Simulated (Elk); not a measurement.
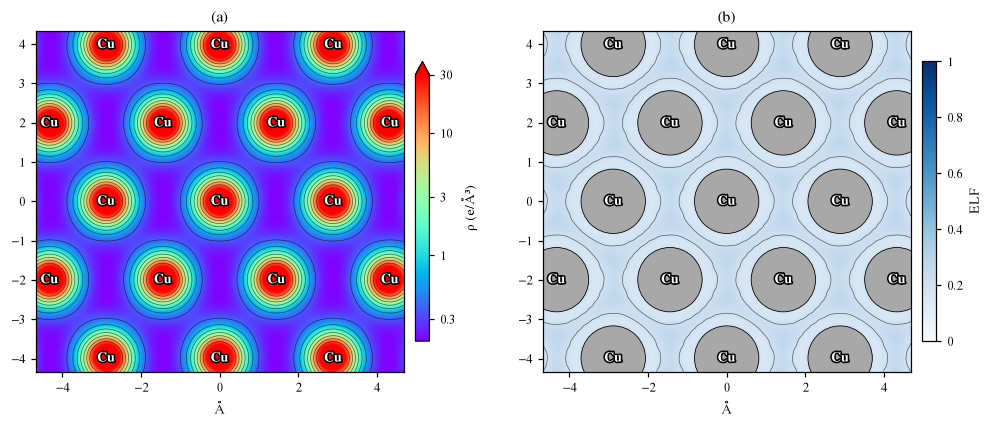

Cu. (a) electron density; (b) ELF on the (101̄) plane of the conventional cell. Grey discs cover the atomic cores in the ELF map.

Space group I4/mmm; a structure from a database of computed crystals, not necessarily the ambient phase.

Level of theory: Kohn-Sham DFT of a periodic cell, PBEsol, APW+lo converged (Elk 11.2.3 (patched build)).

```yaml
crystal:
  lattice:
    - [2.88559, 0.00000, 0.00000]
    - [0.00000, 2.88559, 0.00000]
    - [0.00000, 0.00000, 2.75216]
  atoms:
    - { symbol: Cu, position: [0.00000, 0.00000, 0.00000] }
    - { symbol: Cu, position: [0.50000, 0.50000, 0.50000] }
```

Question: What does the map show?

Answer:
- The plane passes through Cu nuclei.
- Cu–Cu (2.46 Å): the density is about 0.31 e/Å³ at the midpoint; the ELF is about 0.20 at the midpoint (no shared electron pair shows on this line).
- Between the atoms the lowest density in this plane is 0.2 e/Å³.

Cost: the PBEsol single point behind this took 64 s on 2 threads of Arm Neoverse V2. Command: `OMP_NUM_THREADS=2 elk`. The host was shared, so the time is rough.
